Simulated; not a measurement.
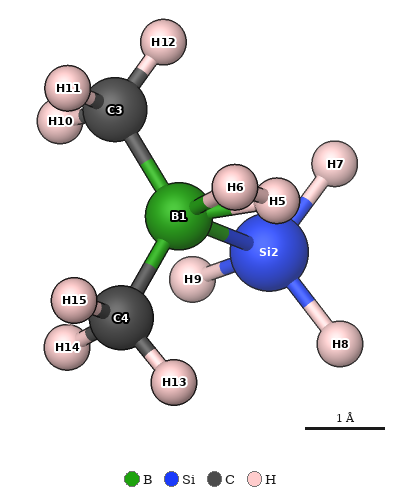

Figure 1. The structure (ball-and-stick view, seen at a tilt; atoms are numbered from 1 in the order of the input). Bond lengths as drawn: B–C 1.60 Å, B–H 1.37 to 1.41 Å, B–Si 2.05 Å, C–H 1.09 Å, H–H 0.84 Å and H–Si 1.49 Å.

**Run report: C2H11BSi, single-point calculation**

C2H11BSi, computed with RKS PBE0-D4/def2-TZVPP.

The geometry is the reactant side of a reaction. The reaction was set up to form B1–H6 and Si2–H5 and to break B1–Si2 and H5–H6 (atoms counted from 1 in the order of the input); sticks are drawn by distance alone. The geometry comes from this level: PBE0-D4/def2-TZVP.

### Input
```yaml
crystal:
  periodic: [false, false, false]
  atoms:
    - {symbol: B, position_ang: [-0.179278, 0.242850, -0.103585]}
    - {symbol: Si, position_ang: [1.580776, -0.217734, 0.843972]}
    - {symbol: C, position_ang: [-0.154606, -0.191568, -1.647143]}
    - {symbol: C, position_ang: [-1.453085, -0.102099, 0.807613]}
    - {symbol: H, position_ang: [0.311943, 1.505824, 0.110222]}
    - {symbol: H, position_ang: [-0.424318, 1.617549, -0.283386]}
    - {symbol: H, position_ang: [2.809794, 0.219201, 0.119080]}
    - {symbol: H, position_ang: [1.685625, 0.292290, 2.242435]}
    - {symbol: H, position_ang: [1.597591, -1.707230, 0.904087]}
    - {symbol: H, position_ang: [-0.065052, -1.281429, -1.697521]}
    - {symbol: H, position_ang: [-1.077509, 0.067641, -2.175489]}
    - {symbol: H, position_ang: [0.684801, 0.216864, -2.216355]}
    - {symbol: H, position_ang: [-1.438321, 0.363654, 1.796689]}
    - {symbol: H, position_ang: [-1.476798, -1.184059, 0.972423]}
    - {symbol: H, position_ang: [-2.401363, 0.158343, 0.326959]}
basis:
  gaussian: {orbitals: def2-TZVPP}
hamiltonian: {xc: pbe0, dispersion: d4}
output: {orbitals: {seedname: orbitals}}
```

Machine: 8 threads of Intel Xeon @ 2.50GHz, 31 GiB of memory available, shared host.

Command:
```bash
dft run in.yaml --threads 8 --pin off --events-out ev --progress --plain --max-ram 19148MiB
```

### What the program printed
```
Functional definition: PBE0
  name "PBE0"
  cite "Adamo & Barone, J. Chem. Phys. 110, 6158 (1999) doi:10.1063/1.478522"
  cite "Perdew, Burke & Ernzerhof, Phys. Rev. Lett. 77, 3865 (1996) doi:10.1103/PhysRevLett.77.3865"
  parent pbe
  parameter a = 0.25
  parameter kappa = 0.804
  parameter beta = 0.06672455060314922
  exchange = (1 - a)*pbe_x(kappa = kappa, mu = beta*pi^2/3) + a*exact_x
  correlation = pbe_c(beta = beta)
1469 factors; their error is unknown
mean field evaluation 1: about -10790.0625 eV, gradient 6.6e1 eV
mean field evaluation 2: about -10783.7265 eV, gradient 7.8e1 eV
mean field evaluation 4: about -10800.3519 eV, gradient 2.8e0 eV
mean field evaluation 8: about -10800.3688 eV, gradient 2.4e-2 eV
mean field evaluation 16: about -10800.3728 eV, gradient 7.8e-5 eV
mean field -10800.37281454 eV, -396.9063801789 hartree, gradient 7.8e-5 eV, S^2 0.000000; 0 other end points of the search recorded, 0 dependent functions left out
reference -10800.37285206 eV, -396.9063815576 hartree; 21, 21 occupied and 268, 268 virtual orbitals, 1469 factors
Total energy: -10800.62025507 eV, -396.9154734506 hartree
```

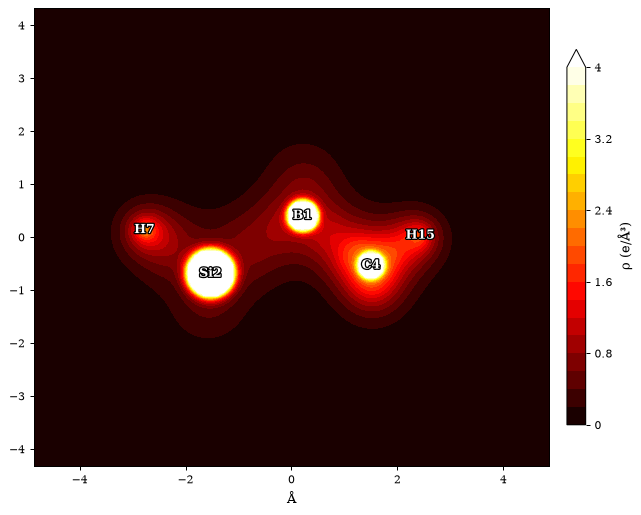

Figure 2. Electron density on the plane of atoms B1, Si2 and H7. The section cuts through B, Si, C and H sites.

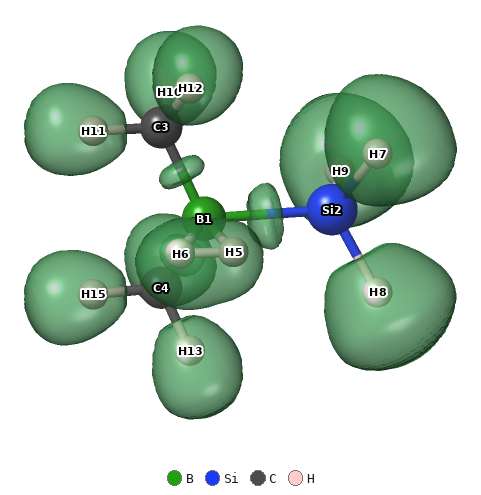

Figure 3. Isosurface of the ELF at 0.9 (green), seen at a tilt. Core shells and regions of very low density are left out. Along the contacts the grid gives the following. Si–B (2.05 Å): the ELF peaks at about 1 between the atoms, which marks a covalent bond.

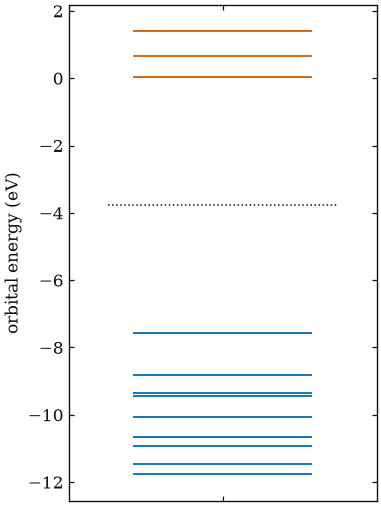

Figure 4. Orbital energies near the frontier; the dotted line parts filled from empty levels, and levels within 0.02 eV of each other stand side by side. Highest filled −7.58 eV, lowest empty 0.04 eV, 7.62 eV apart.

### Key numbers

| quantity | value |
| --- | --- |
| outcome | converged |
| total energy | −10800.6203 eV |
| mean-field energy | −10800.3729 eV |
| dispersion energy | −0.2474 eV |
| SCF solution under orbital rotations | stable |
| HOMO | −7.58 eV |
| LUMO | 0.04 eV |
| wall time | 1.9 s (CPU time 12 s) |
| peak memory | 0.74 GiB |
